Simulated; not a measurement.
# Structure of SrSnP

SrSnP, tetragonal, space group P4/nmm (No. 129), with a = 4.355 Å and c = 8.940 Å. The picture shows the structure after relaxing cell and atoms with r²SCAN with rVV10 dispersion.

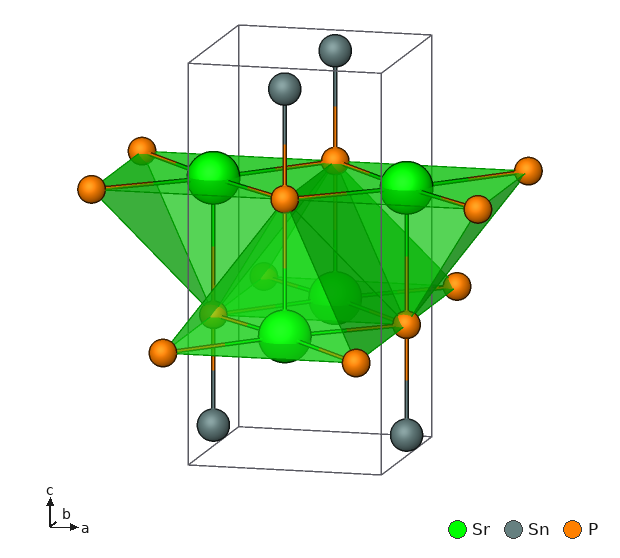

The Sr atoms sit inside the shaded polyhedra. The frame is the conventional cell. Atoms beyond the cell are drawn where they complete the neighbours of those inside.

Around each Sr lie five P, at the corners of a square pyramid, 3.05–3.08 Å away. Each Sn has one P neighbour, 2.46 Å away. The SrP₅ square pyramids share edges and corners with one another. Each P is bound to one Sn and five Sr. The bonds drawn link the atoms into layers; none run from one layer to the next.

With 2 formula units in a cell of 169.6 Å³ the density is 4.65 g/cm³.

Measured cost: 35 s on 8 threads of Arm Neoverse V1, shared host (cell relaxation, r2SCAN+rVV10, SrSnP, 6 atoms, k-mesh 8×8×4, cutoff 500 eV).
